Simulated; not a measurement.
# BrH2OSb: single points with varied inputs, part 2 of 2

Gaussian basis; the settings change from run to run.

### 7 r2SCAN50/x2c-TZVPPall

Set apart from the defaults: multiplicity 3, restricted open-shell orbitals.

The input, in.yaml:

```yaml
crystal:
  periodic: [false, false, false]
  atoms:
    - {symbol: O, position_ang: [-1.171906, 0.459010, -0.218086]}
    - {symbol: Sb, position_ang: [0.749712, 0.230626, -0.501709]}
    - {symbol: Br, position_ang: [1.086023, -1.961919, 0.692933]}
    - {symbol: H, position_ang: [-1.685445, 0.039679, -0.914372]}
    - {symbol: H, position_ang: [1.071516, 1.158904, 0.899834]}
basis:
  gaussian: {orbitals: x2c-TZVPPall}
magnetization: {spin_polarized: false, initial_magnetization: 2}
hamiltonian: {xc: {name: r2SCAN50}}
output: {forces: true}
```

Command:

```
> dft run in.yaml --threads 2 --pin off --events-out ev --progress --plain --max-ram 4352MiB
```

What it wrote:

```text
Functional definition: r2SCAN50
  name "r2SCAN50"
  cite "Bursch, Neugebauer, Ehlert & Grimme, J. Chem. Phys. 156, 134105 (2022) doi:10.1063/5.0086040"
  cite "Furness, Kaplan, Ning, Perdew & Sun, J. Phys. Chem. Lett. 11, 8208 (2020) doi:10.1021/acs.jpclett.0c02405"
  cite "Furness, Kaplan, Ning, Perdew & Sun, J. Phys. Chem. Lett. 11, 9248 (2020) doi:10.1021/acs.jpclett.0c03077"
  parent r2scan
  parameter a = 0.5
  parameter k0 = 0.174
  parameter k1 = 0.065
  parameter a1 = 4.9479
  exchange = (1 - a)*r2scan_x(k0 = k0, k1 = k1, a1 = a1) + a*exact_x
  correlation = r2scan_c
1244 factors; integrals over basis functions are off by at most 8.0e-4 eV
mean field evaluation 1: about -249344.4319 eV, gradient 4.9e1 eV
mean field evaluation 2: about -249344.5201 eV, gradient 5.0e1 eV
mean field evaluation 4: about -249348.7010 eV, gradient 1.7e1 eV
mean field evaluation 8: about -249349.6836 eV, gradient 1.9e0 eV
mean field evaluation 16: about -249349.6903 eV, gradient 7.3e-1 eV
mean field evaluation 32: about -249349.8624 eV, gradient 7.6e-1 eV
mean field evaluation 64: about -249349.7297 eV, gradient 6.7e0 eV
mean field -249349.98529356 eV, -9163.4429440479 hartree, gradient 2.6e-5 eV, S^2 2.000000; 8 other end points of the search recorded, 0 dependent functions left out
the calculation of the forces begins
reference -249349.98529933 eV, -9163.4429442599 hartree; 49, 47 occupied and 118, 120 virtual orbitals, 1244 factors
Total energy: -249349.98529933 eV, -9163.4429442599 hartree
Relativity: scalar
Atom 0 at    -1.171906     0.459010    -0.218086 Å, force     0.169477    -0.563041    -1.102210 eV/Å
Atom 1 at     0.749712     0.230626    -0.501709 Å, force    -1.016575     2.993976    -0.089734 eV/Å
Atom 2 at     1.086023    -1.961919     0.692933 Å, force     0.318415    -2.480281     1.168000 eV/Å
Atom 3 at    -1.685445     0.039679    -0.914372 Å, force     0.210530     0.242289     0.627885 eV/Å
Atom 4 at     1.071516     1.158904     0.899834 Å, force     0.318153    -0.192944    -0.603942 eV/Å
Dipole moment:     0.060540     0.205820    -0.459208 e Å
```

It took 56 s on 2 threads of Arm Neoverse V2, shared host; peak memory 0.66 GiB.

Largest force 3.163 eV/Å, dipole 2.43 D.

### 8 RPA/STO-3G

Set apart from the defaults: correlated electrons set to all, the search for lower states set to off.

Edit in.yaml of step 7 so:

```diff
@@ -9,5 +9,5 @@
 basis:
-  gaussian: {orbitals: x2c-TZVPPall}
-magnetization: {spin_polarized: false, initial_magnetization: 2}
-hamiltonian: {xc: {name: r2SCAN50}}
-output: {forces: true}
+  gaussian: {orbitals: STO-3G}
+hamiltonian: {xc: {name: r2SCAN}}
+correlation: {method: rpa, electrons: all}
+scf: {lower_state_search: off}
```

The command is unchanged.

What it wrote:

```text
Functional definition: r2SCAN
  name "r2SCAN"
  cite "Furness, Kaplan, Ning, Perdew & Sun, J. Phys. Chem. Lett. 11, 8208 (2020) doi:10.1021/acs.jpclett.0c02405"
  cite "Furness, Kaplan, Ning, Perdew & Sun, J. Phys. Chem. Lett. 11, 9248 (2020) doi:10.1021/acs.jpclett.0c03077"
  parent r2scan
  parameter k0 = 0.174
  parameter k1 = 0.065
  parameter a1 = 4.9479
  exchange = r2scan_x(k0 = k0, k1 = k1, a1 = a1)
  correlation = r2scan_c
these checks for a lower state are left out or cut short: stability, starts, cluster_reference, orbital_swaps, neighbouring_geometries, increment
557 factors; integrals over basis functions are off by at most 3.3e-5 eV
mean field evaluation 1: about -241502.1934 eV, gradient 1.7e1 eV
mean field evaluation 2: about -241502.1786 eV, gradient 1.7e1 eV
mean field evaluation 4: about -241503.1417 eV, gradient 6.8e0 eV
mean field evaluation 8: about -241503.4412 eV, gradient 3.3e-1 eV
mean field evaluation 16: about -241503.4417 eV, gradient 2.0e-6 eV
mean field -241503.44174185 eV, -8875.0877871008 hartree, gradient 2.0e-6 eV, S^2 0.000000; 0 other end points of the search recorded, 0 dependent functions left out
reference -241393.31929383 eV, -8871.0408617799 hartree; 48, 48 occupied and 4, 4 virtual orbitals, 557 factors
Total energy: -241398.01043462 eV, -8871.2132580238 hartree
Checks for a lower state left out: stability, starts, cluster_reference, orbital_swaps, neighbouring_geometries, increment
```

Run time: 1.2 s. Hardware: 2 threads of Arm Neoverse V2, shared host.

### 9 B97M-V/def2-SVP

Options: high accuracy.

Edit in.yaml of step 8 so:

```diff
@@ -9,5 +9,4 @@
 basis:
-  gaussian: {orbitals: STO-3G}
-hamiltonian: {xc: {name: r2SCAN}}
-correlation: {method: rpa, electrons: all}
-scf: {lower_state_search: off}
+  gaussian: {orbitals: def2-SVP}
+hamiltonian: {xc: {name: B97M-V}}
+accuracy: high
```

The command is unchanged.

What it wrote:

```text
Functional definition: B97M-V
  name "B97M-V"
  cite "Mardirossian & Head-Gordon, J. Chem. Phys. 142, 074111 (2015) doi:10.1063/1.4907719"
  cite "Becke, J. Chem. Phys. 107, 8554 (1997) doi:10.1063/1.475007"
  cite "Vydrov & Van Voorhis, J. Chem. Phys. 133, 244103 (2010) doi:10.1063/1.3521275"
  # Of w^i u^j: cxij and so on, Table III.
  parameter cx00 = 1.000
  parameter cx01 = 1.308
  parameter cx02 = 1.901
  parameter cx10 = 0.416
  parameter cx11 = 3.070
  parameter css00 = 1.000
  parameter css02 = -1.855
  parameter css10 = -5.668
  parameter css32 = -20.497
  parameter css42 = -20.364
  parameter cos00 = 1.000
  parameter cos01 = 1.573
  parameter cos03 = -6.298
  parameter cos10 = 2.535
  parameter cos32 = -6.427
  parameter b = 6.0
  parameter c = 0.01
  gx(w, u) = cx00 + cx01*u + cx02*u^2 + (cx10 + cx11*u)*w
  gss(w, u) = css00 + css02*u^2 + css10*w + (css32*w^3 + css42*w^4)*u^2
  gos(w, u) = cos00 + cos01*u + cos03*u^3 + cos10*w + cos32*w^3*u^2
  exchange = spin_sum(e_x_unif_s*gx(b97_w, b97_u_x))
  correlation = spin_sum(e_c_pw_mod_same_spin*gss(b97_w, b97_u_same))
      + integral(e_c_pw_mod_opposite_spin*gos(b97_w_opposite, b97_u_opposite)) + vv10(b, c)
1713 factors; integrals over basis functions are off by at most 4.7e-9 eV
mean field evaluation 1: about -78635.5999 eV, gradient 5.3e1 eV
mean field evaluation 2: about -78555.1553 eV, gradient 1.7e2 eV
mean field evaluation 4: about -78640.4837 eV, gradient 1.5e1 eV
mean field evaluation 8: about -78641.1124 eV, gradient 6.9e-1 eV
mean field evaluation 16: about -78641.1139 eV, gradient 1.1e-4 eV
mean field -78641.11393747 eV, -2890.0076323406 hartree, gradient 9.8e-8 eV, S^2 0.000000; 0 other end points of the search recorded, 0 dependent functions left out
reference -78641.11394176 eV, -2890.0076324982 hartree; 34, 34 occupied and 48, 48 virtual orbitals, 1713 factors
Total energy: -78641.11394176 eV, -2890.0076324982 hartree
```

It took 24 s on 2 threads of Arm Neoverse V2, shared host; peak memory 0.41 GiB.

### 10 wB97M-V/ANO-RCC-VTZP

Set apart from the defaults: relativity set to none, high accuracy.

Edit in.yaml of step 9 so:

```diff
@@ -9,4 +9,4 @@
 basis:
-  gaussian: {orbitals: def2-SVP}
-hamiltonian: {xc: {name: B97M-V}}
+  gaussian: {orbitals: ANO-RCC-VTZP}
+hamiltonian: {xc: {name: wB97M-V}, pseudopotentials: {relativity: none}}
 accuracy: high
```

Same command.

What it wrote:

```text
Functional definition: wB97M-V
  name "wB97M-V"
  cite "Mardirossian & Head-Gordon, J. Chem. Phys. 144, 214110 (2016) doi:10.1063/1.4952647"
  cite "Becke, J. Chem. Phys. 107, 8554 (1997) doi:10.1063/1.475007"
  cite "Vydrov & Van Voorhis, J. Chem. Phys. 133, 244103 (2010) doi:10.1063/1.3521275"
  # Of w^i u^j: cxij and so on, Table III.
  parameter omega = 0.3/bohr
  parameter cx = 0.15
  parameter cx01 = 1.007
  parameter cx10 = 0.259
  parameter css00 = 0.443
  parameter css04 = -1.437
  parameter css10 = -4.535
  parameter css20 = -3.390
  parameter css43 = 4.278
  parameter cos00 = 1.000
  parameter cos10 = 1.358
  parameter cos20 = 2.924
  parameter cos21 = -8.812
  parameter cos60 = -1.390
  parameter cos61 = 9.142
  parameter b = 6.0
  parameter c = 0.01
  gx(w, u) = 1 - cx + cx01*u + cx10*w
  gss(w, u) = css00 + css04*u^4 + css10*w + css20*w^2 + css43*w^4*u^3
  gos(w, u) = cos00 + cos10*w + (cos20 + cos21*u)*w^2 + (cos60 + cos61*u)*w^6
  exchange = spin_sum(e_x_unif_sr(omega)*gx(b97_w, b97_u_x)) + cx*exact_x_sr(omega) + exact_x_lr(omega)
  correlation = spin_sum(e_c_pw_mod_same_spin*gss(b97_w, b97_u_same))
      + integral(e_c_pw_mod_opposite_spin*gos(b97_w_opposite, b97_u_opposite)) + vv10(b, c)
3070 factors; integrals over basis functions are off by at most 5.0e-9 eV
499 factors; integrals over basis functions are off by at most 1.5e-9 eV
mean field evaluation 1: about -238158.1687 eV, gradient 5.0e1 eV
mean field evaluation 2: about -238154.0766 eV, gradient 7.1e1 eV
mean field evaluation 4: about -238162.4011 eV, gradient 2.0e0 eV
mean field evaluation 8: about -238162.4642 eV, gradient 1.9e-1 eV
mean field evaluation 16: about -238162.4644 eV, gradient 3.0e-4 eV
mean field -238162.46439847 eV, -8752.3091343272 hartree, gradient 4.8e-8 eV, S^2 0.000000; 0 other end points of the search recorded, 0 dependent functions left out
reference -238162.46440345 eV, -8752.3091345104 hartree; 48, 48 occupied and 121, 121 virtual orbitals, 3070 factors
WARN: the results are in doubt because the basis set is contracted for relativity, which is off
Total energy: -238162.46440345 eV, -8752.3091345104 hartree
In doubt: the basis set is contracted for relativity, which is off
```

Run time: 3.3 min. Hardware: 2 threads of Arm Neoverse V2, shared host; peak memory 1.5 GiB.

### 11 The runs in one table

```csv
level,charge,multiplicity,geometry,functions,energy (eV),time
wB97X/def2-SVP,-1,2,"shaken, point charge",82,-78658.813,54 s
RPBE/def2-mTZVP,1,2,relaxed,102,-78653.551,29 s
wB97M-V/def2-mTZVPP,0,1,relaxed,106,-78659.929,43 s
PBE-QIDH/STO-3G,0,3,relaxed,52,-241460.173,5.5 s
B97/def2-SVP,0,1,relaxed,82,-78650.956,4.2 s
r2SCAN50/x2c-TZVPPall,0,3,relaxed,167,-249349.985,56 s
RPA/STO-3G,0,1,relaxed,52,-241398.010,1.2 s
B97M-V/def2-SVP,0,1,relaxed,82,-78641.114,24 s
wB97M-V/ANO-RCC-VTZP,0,1,relaxed,169,-238162.464,3.3 min
```

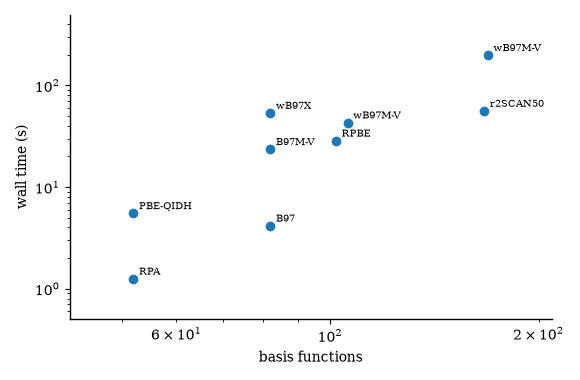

Wall time against the number of basis functions (shared host).

### 12 Outcome

The summary covers parts 1 to 2.

| quantity | value |
| --- | --- |
| runs | 9 |
| quickest | RPA/STO-3G, 1.2 s |
| slowest | wB97M-V/ANO-RCC-VTZP, 3.3 min |
| spread of total energies, same state and geometry | 162756.9 eV |

In words: wB97M-V/ANO-RCC-VTZP took 158 times as long as RPA/STO-3G. The jobs differ in tasks and options as well as level. The totals spread over 162757 eV; they can't be compared across methods or bases. At the PBE0-D4/def2-TZVP geometry and in the same state, runs without warnings or point charges leave forces up to 0.93 eV/Å (B97/def2-SVP).
